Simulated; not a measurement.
# Single-point calculation of Mn₂Cu

- system: Mn₂Cu (P-3m1, 3 atoms in the cell)
- method: DFT, PBE, plane waves, PAW, spin-polarised

The structure was made by a generator, so it may or may not be a known phase. Figures and captions count atoms from 1; the log counts them from 0 in places.

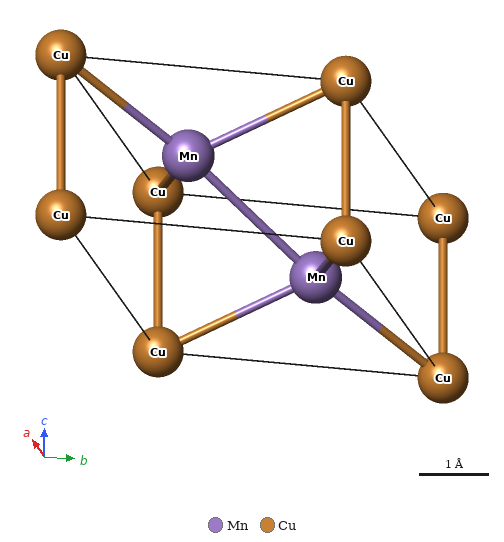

*The structure (ball-and-stick view of the cell of the calculation, seen at an oblique angle).*

### Input file
```yaml
crystal:
  lattice:
    - [4.2120936616, 0.0, 0.0]
    - [-2.1060468308, 3.6477801141, 0.0]
    - [0.0, 0.0, 2.6846969154]
  atoms:
    - { symbol: Mn, position: [0.6666666667, 0.3333333333, 0.7106296196], spin: 3.79 }
    - { symbol: Mn, position: [0.3333333333, 0.6666666667, 0.2893703804], spin: 3.79 }
    - { symbol: Cu, position: [0.0, 0.0, 0.0], spin: 0.2 }
basis:
  ecutwfc: 420
kpoints:
  mp_grid: { grid: [12, 12, 18] }
hamiltonian:
  xc: pbe
scf:
  occupations: { method: gaussian, width: 0.1 }
  n_extra_bands: 32
output:
  forces: true
  eigenvalues: true
  stress: true
magnetization:
  spin_polarized: true
```

Launched with:
```bash
dft run input.yaml --threads 1 --pin off --max-ram 2560MiB --backend cpu --events-out ev --progress --plain --runs-dir out
```

### Output
```
scf.n_extra_bands = 32 over 25 filled bands (N_el = 49.0): the run solves 57 bands
Engine: dft, x86_64-unknown-linux-gnu
Pseudopotentials: kind: paw
Pseudopotential: Mn, paw, valence charge 15, recommended cutoff 420 eV (normal), Mn.paw
Pseudopotential: Cu, paw, valence charge 19, recommended cutoff 420 eV (normal), Cu.paw
Functional definition: PBE
  parameter kappa = 0.804
  parameter beta = 0.06672455060314922
  exchange = pbe_x(kappa = kappa, mu = beta*pi^2/3)
  correlation = pbe_c(beta = beta)
Crystal: 3 atoms, lattice volume = 41.250 Å³
Basis set: ecut = 420 eV, 807 PW (Γ), exchange–correlation on 60×60×36 points (8 copies of the dense FFT grid, shifted against one another)
Bands: 57, of which v1, the nominal top of the filled ones, is band 25 counted from 1 (24 counted from 0)
Symmetry: 12 space group operations
Space group: P-3m1 (ITA 164), of the structure as read, at distance tolerance 3.5e-5 Å
Magnetic group: BNS 164.85 (UNI 1315), of the structure as read, at distance tolerance 3.5e-5 Å
k-points: 286 of 2592
Non-local potential: Mn, projectors of the file, l = 0: 3, l = 1: 2, l = 2: 3, l = 3: 1
Non-local potential: Cu, projectors of the file, l = 0: 3, l = 1: 2, l = 2: 3, l = 3: 1
PAW form: soft (Blöchl's): semilocal exchange-correlation on the pseudo side does not see the compensation charge
PAW one-centre angular grid: Mn, 590 points (default); XC on 64 Gauss nodes
PAW one-centre angular grid: Cu, 590 points (default); XC on 64 Gauss nodes
Initial density: superposition of atomic densities (chi_scale 0.1, normalization cell)
Starting moments: Σ|m| = 7.78 μB on 3 of 3 sites
Initial wavefunctions: pseudopotential atomic-orbital guess
Functional: x = pbe(κ = 0.804, μ = 0.2195149727645171), c = pbe(β = 0.06672455060314922)
SCF iter   1: F=—  HF=-14423.299122 eV  |F-HF|=—  |Δ(HF+E_count)|=         —  Δρ=2.61e-1 (↑1.38e-1 ↓2.61e-1)  dr2=5.00e1  dr2_m=2.36e0  M=6.596 μB ∫|m|=6.659 μB  β_m=0.30  ethr=3.10e-3  ⟨swp⟩=5.2  Hψ=126571  notcnv=0  defer=6887
Mixer restart at iter 1: flushing history
preconditioner: auto → none  [metal: Δε(μ)=0.001 eV  Ē_g=21.818 eV  σ=0.100 eV  W_gap=0.00  n_scr=8 (ndim 8)  ℏωp=28.9 eV  f_vac=0.000  D(μ)=5.93/eV (n_scr^D=82)  sad-step TF]
SCF iter   2: F=—  HF=-14423.508873 eV  |F-HF|=—  |Δ(HF+E_count)|=   2.10e-1  Δρ=9.22e-2 (↑7.29e-2 ↓9.22e-2)  dr2=5.23e0  dr2_m=9.05e-2  M=7.220 μB ∫|m|=7.341 μB  β_m=0.26  ethr=3.10e-3  ⟨swp⟩=3.0  Hψ=67585  notcnv=0  defer=13753
SCF iter   3: F=—  HF=-14421.441661 eV  |F-HF|=—  |Δ(HF+E_count)|=    2.07e0  Δρ=2.69e-2 (↑2.69e-2 ↓2.44e-2)  dr2=2.44e-1  dr2_m=8.84e-2  M=7.354 μB ∫|m|=7.511 μB  β_m=0.34  ethr=3.10e-3  ⟨swp⟩=2.1  Hψ=56690  notcnv=0  defer=13766
SCF iter   4: F=—  HF=-14421.397801 eV  |F-HF|=—  |Δ(HF+E_count)|=         —  Δρ=1.71e-2 (↑1.36e-2 ↓1.71e-2)  dr2=1.06e-1  dr2_m=6.27e-2  M=7.401 μB ∫|m|=7.615 μB  β_m=0.34  ethr=4.97e-4  ⟨swp⟩=2.1  Hψ=56666  notcnv=0  defer=13757
Mixer restart at iter 4: flushing history
SCF iter   5: F=—  HF=-14421.491292 eV  |F-HF|=—  |Δ(HF+E_count)|=   9.35e-2  Δρ=1.20e-2 (↑1.20e-2 ↓9.00e-3)  dr2=5.63e-2  dr2_m=1.80e-2  M=7.362 μB ∫|m|=7.600 μB  β_m=0.33  ethr=2.16e-4  ⟨swp⟩=2.2  Hψ=38956  notcnv=0  defer=13757
SCF iter   6: F=—  HF=-14421.513502 eV  |F-HF|=—  |Δ(HF+E_count)|=   2.22e-2  Δρ=8.72e-3 (↑8.44e-3 ↓8.72e-3)  dr2=3.47e-2  dr2_m=1.88e-2  M=7.377 μB ∫|m|=7.631 μB  β_m=0.20  ethr=1.15e-4  ⟨swp⟩=2.0  Hψ=48701  notcnv=0  defer=13750
SCF iter   7: F=—  HF=-14421.554999 eV  |F-HF|=—  |Δ(HF+E_count)|=   4.15e-2  Δρ=4.33e-3 (↑4.33e-3 ↓2.80e-3)  dr2=1.79e-3  dr2_m=4.08e-3  M=7.348 μB ∫|m|=7.623 μB  β_m=0.41  ethr=7.09e-5  ⟨swp⟩=2.0  Hψ=36420  notcnv=0  defer=13750
SCF iter   8: F=—  HF=-14421.581668 eV  |F-HF|=—  |Δ(HF+E_count)|=   2.67e-2  Δρ=2.85e-3 (↑2.85e-3 ↓9.64e-4)  dr2=3.29e-3  dr2_m=5.81e-4  M=7.334 μB ∫|m|=7.633 μB  β_m=0.38  ethr=3.66e-6  ⟨swp⟩=2.0  Hψ=42746  notcnv=0  defer=13745
SCF iter   9: F=—  HF=-14421.586025 eV  |F-HF|=—  |Δ(HF+E_count)|=   4.36e-3  Δρ=5.36e-4 (↑3.88e-4 ↓5.36e-4)  dr2=5.89e-5  dr2_m=7.52e-5  M=7.318 μB ∫|m|=7.628 μB  β_m=0.56  ethr=3.66e-6  ⟨swp⟩=2.0  Hψ=39732  notcnv=0  defer=13745
SCF iter  10: F=—  HF=-14421.586218 eV  |F-HF|=—  |Δ(HF+E_count)|=   1.94e-4  Δρ=2.17e-4 (↑1.49e-4 ↓2.17e-4)  dr2=4.22e-6  dr2_m=1.14e-5  M=7.315 μB ∫|m|=7.629 μB  β_m=0.78  ethr=1.20e-7  ⟨swp⟩=2.1  Hψ=42867  notcnv=0  defer=13745
SCF iter  11: F=—  HF=-14421.586244 eV  |F-HF|=—  |Δ(HF+E_count)|=   2.53e-5  Δρ=6.76e-5 (↑5.29e-5 ↓6.76e-5)  dr2=1.88e-6  dr2_m=9.11e-7  M=7.314 μB ∫|m|=7.629 μB  β_m=0.77  ethr=8.62e-9  ⟨swp⟩=2.0  Hψ=40128  notcnv=0  defer=13745
SCF iter  12: F=—  HF=-14421.586244 eV  |F-HF|=—  |Δ(HF+E_count)|=   2.28e-7  Δρ=2.18e-5 (↑1.09e-5 ↓2.18e-5)  dr2=2.30e-7  dr2_m=2.56e-8  M=7.314 μB ∫|m|=7.630 μB  β_m=0.89  ethr=3.83e-9  ⟨swp⟩=1.4  Hψ=33160  notcnv=0  defer=13745
SCF iter  13: F=—  HF=-14421.586244 eV  |F-HF|=—  |Δ(HF+E_count)|=   8.11e-8  Δρ=3.85e-6 (↑3.85e-6 ↓3.41e-6)  dr2=1.68e-8  dr2_m=4.70e-10  M=7.314 μB ∫|m|=7.630 μB  β_m=0.90  ethr=4.70e-10  ⟨swp⟩=2.3  Hψ=39344  notcnv=0  defer=13745
SCF iter  14: F=-14421.586244 eV  HF=-14421.586244 eV  |F-HF|=3.00e-9  |Δ(HF+E_count)|=   6.26e-9  Δρ=1.83e-6 (↑1.01e-6 ↓1.83e-6)  dr2=3.28e-9  dr2_m=1.19e-10  M=7.314 μB ∫|m|=7.630 μB  ethr=3.42e-11  ⟨swp⟩=9.5  Hψ=200939  notcnv=0
SCF 1 converged in 14 iterations: F = -14421.586244 eV  dr2 = 3.28e-9
  greatest PAW one-centre occupation: 1.002 electrons in one spin orbital (limit 2), on the Mn atom at site 1 (counted from 0), in its partial waves of l = 1
```

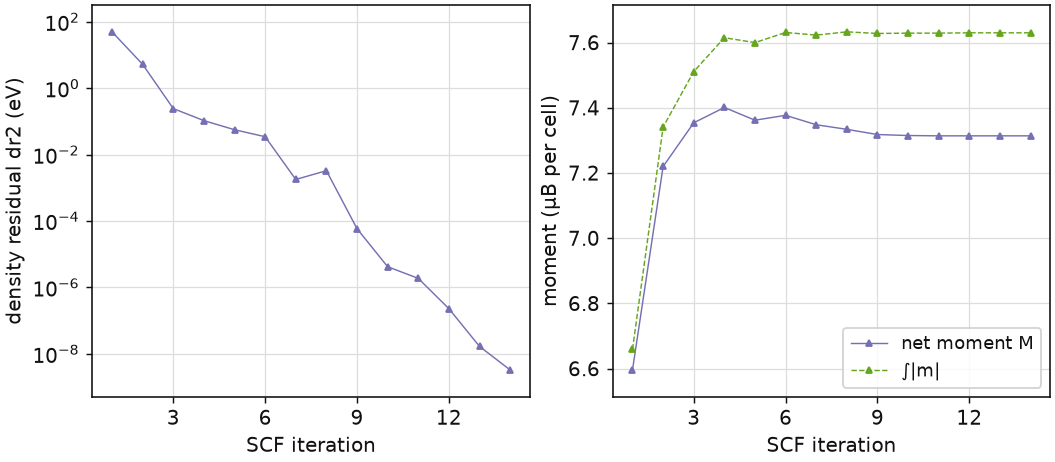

*Convergence of the self-consistent field: density residual dr2 and magnetic moment against the SCF iteration.*

The residual falls almost steadily, with no more than small rises. The net moment goes from 6.6 to 7.3 μB per cell.

```
WARN: an SCF from ferrimagnetic starting moments (-3.79, 3.79, 0.20 Bohr magnetons, atom by atom) was not made, by what the run has read of turns of its moments that order reads lower: the deck asks for what bars it, or types moments that do (magnetization.spin_polarized, in the input reference, names some of the keys), or the run goes by scf.lower_state_search: light, the default, which as a rule tries one only behind a close that has lost an order of both signs, or on which an open d or half-filled 4f shell of a PAW file has lost a moment that was set nearer to Hund's than to what is left; or, under a Hubbard U, one that names an f shell that the input leaves bare beside given moments, or a larger moment for a shell of low spin that is given one. standard, with a start from the atoms, tries one behind each close (in a relaxation, ahead of its steps or at their end). To set out from that order, type those moments (crystal.atoms[].spin; where shells were raised to Hund's moment, beside crystal.symmetry.detect: false) under scf.lower_state_search: light. The bands of the close that named these starting moments, or of the one ahead of a search that led to it (under cold or Methfessel-Paxton smearing those of the Gaussian ahead of it) read a cost of -412.99 meV for the turn to them, carried on from a small turn (-412.99 by the pairs of d shells alone)
SCF converged after 14 iterations
Magnetization: 7.3139 μB (28.1569 up, 20.8431 down)
Absolute magnetization: 7.6334 μB (∫|ρ↑−ρ↓|, with the PAW one-centre terms)
Spin contamination: 0.1564 ħ² per cell (⟨S²⟩ above its minimum at these occupations)
Per-site moments (μB) at R_I (Å): [(3.424137389154875, 1.053082749504026), (3.4241373891548763, 1.053082749504026), (0.17600890281283424, 1.053082749504026)]
Free energy (F): -14421.586244 eV
Harris-Foulkes:  -14421.586244 eV  (|F-HF|=3.00e-9)
Internal energy: -14421.573613 eV  (E = F + TS)
E sigma→0 (E₀):  -14421.579929 eV
Entropy (-TS):   -0.012631 eV (-4.210 meV/atom)
Fermi energy:    15.258827 eV
--- Per-component energies (eV) ---
  E_band       = -855.231365
  E_kinetic    = 902.900861
  E_local      = -8097.884610  (includes V_loc(G=0)·N_el)
  E_nonlocal   = 879.939789
  E_hartree    = 3457.560885
  E_xc         = -314.455855
  E_vxc        = -403.230170  (∫ρ·V_xc dr)
  E_paw        = -4265.806063  (= ΣΔE_a)
  E_vpaw       = -1052.078661  (= ΣTr[D̂ρ^β])
  E_aug_tail   = 0.000231  (compensation charges beyond the density's cutoff)
  E_ewald      = -6983.828853
  E_smearing   = -0.012631  (= −TS)
  E_closure    = 0.000000  (closes the sum)
  Σ components = -14421.586244   (vs F -14421.586244, Δ=0.00e0)
--- Forces (eV/Å), atoms counted from 1 ---
  atom   1  Mn     0.00000000     0.00000000     0.00306598
  atom   2  Mn    -0.00000000    -0.00000000    -0.00306598
  atom   3  Cu     0.00000000     0.00000000    -0.00000000
  max |Σ_I F_I| component: 2.31e-18 eV/Å
--- Stress (GPa, compression-positive) ---
        0.040887       0.000000      -0.000000
        0.000000       0.040887       0.000000
        0.000000       0.000000       0.013934
  P = ⅓ Tr σ = 0.0319 GPa (0.319 kbar)
--- Band table (eV; the first three rows and the last of 572) ---
  k-point 0 ↑: bands = ["-97.8571", "-65.4679", "-65.4286", "-55.2697", "-55.2697", "-55.0639", "-34.3071", "-34.3071", "-34.1762", "-34.1762", "-34.0430", "-33.9893", "6.7970", "11.4643", "11.4767", "11.5377", "11.5377", "12.0531", "12.0531", "12.2585", "12.2585", "12.8465", "13.1142", "13.1142", "13.8002", "13.8002", "14.4044", "14.4044", "20.1469", "20.1469", "20.6153", "20.6153", "21.2954", "23.1508", "28.9582", "30.2762", "36.4622", "36.4622", "37.5432", "38.5182", "38.5182", "39.1957", "39.1957", "41.0244", "41.0244", "41.4352", "42.4581", "42.6198", "42.6198", "42.8888", "42.8888", "43.8767", "45.0343", "51.1951", "51.9088", "52.2756", "52.2756"]
  k-point 1 ↑: bands = ["-97.8570", "-65.4671", "-65.4283", "-55.2696", "-55.2696", "-55.0648", "-34.3057", "-34.3057", "-34.1765", "-34.1765", "-34.0479", "-33.9951", "6.8668", "11.4188", "11.5212", "11.5212", "11.6073", "11.9753", "11.9753", "12.2883", "12.2883", "12.8925", "13.1276", "13.1276", "13.8040", "13.8040", "14.4036", "14.4036", "20.2266", "20.2266", "20.6686", "20.6686", "21.3216", "23.1651", "27.5097", "31.7329", "36.0321", "36.0321", "36.9718", "36.9718", "37.6066", "40.0453", "40.7100", "40.7100", "41.0922", "41.0922", "42.4406", "42.8459", "42.8459", "43.4108", "43.4108", "43.7857", "46.4973", "51.2437", "51.8708", "52.1773", "52.1773"]
  k-point 2 ↑: bands = ["-97.8569", "-65.4648", "-65.4274", "-55.2694", "-55.2694", "-55.0674", "-34.3019", "-34.3019", "-34.1773", "-34.1773", "-34.0620", "-34.0116", "7.0740", "11.4404", "11.4655", "11.4655", "11.8299", "11.8378", "11.8378", "12.2963", "12.2963", "13.0300", "13.1590", "13.1590", "13.8236", "13.8236", "14.4032", "14.4032", "20.4507", "20.4507", "20.8352", "20.8352", "21.4014", "23.2082", "25.6272", "33.5168", "34.9485", "34.9485", "35.2830", "35.2830", "37.7969", "38.3003", "40.7866", "41.0448", "41.0448", "42.7761", "42.7761", "43.1397", "43.1397", "44.9302", "44.9302", "45.2810", "48.3108", "51.4552", "51.7728", "51.7992", "51.7992"]
  k-point 285 ↓: bands = ["-97.5194", "-61.6566", "-61.6566", "-54.9167", "-54.9167", "-54.8274", "-30.6236", "-30.6236", "-30.5215", "-30.4488", "-30.4488", "-30.4442", "11.5222", "11.5222", "11.9242", "12.1186", "12.1186", "13.8842", "13.9946", "13.9946", "14.4872", "15.6158", "15.9609", "15.9609", "16.5442", "18.1532", "18.1532", "18.2374", "18.2374", "19.5252", "20.8959", "22.4918", "22.4918", "28.8723", "28.8723", "29.9563", "30.5783", "30.5783", "31.0408", "39.0181", "39.0363", "39.0363", "39.4425", "39.4425", "41.3699", "41.3699", "41.4338", "41.5051", "43.7051", "45.6642", "45.6642", "55.4908", "56.0997", "56.0997", "56.8933", "58.0404", "58.0404"]
```

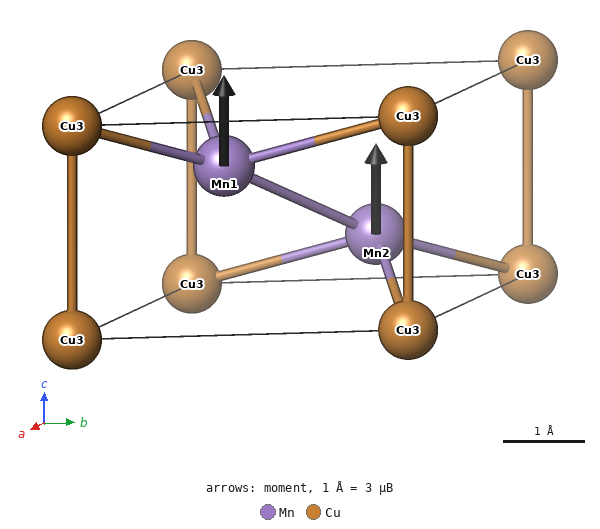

*Magnetic moments of the sites as black arrows (ball-and-stick view of the cell of the calculation, seen slightly off an axis; atoms are numbered from 1 in the order of the input); small moments hardly show. The run is collinear, so the axis drawn is arbitrary.*

Site moments: Mn1, Mn2 (3.42 μB); Cu3 (0.18 μB). They are counted near the atoms and needn't add up to the moment of the cell.

### Key numbers

| quantity | value |
| --- | --- |
| outcome | converged |
| space group (tolerance 0.01 Å) | P-3m1 (164) |
| electrons treated | 49 |
| free energy | −14421.5862 eV |
| Fermi energy | 15.259 eV |
| gap on the k-point mesh | none (metallic) |
| net moment of the cell | 7.31 μB |
| integrated absolute moment | 7.63 μB |
| pressure | 0.03 GPa |
| largest force (length of the vector) | 0.003 eV/Å |
| hardware | 1 thread of Intel Xeon @ 2.50GHz (Skylake/Cascade Lake), 64 GiB of memory available, shared host |
| wall time | 2 min |
| peak memory | 1.2 GiB |

### Notes

Settings chosen away from the usual ones: scf.n_extra_bands set to 32. The electronic state found may not be the lowest one. Warnings of the run: another magnetic order may lie lower.
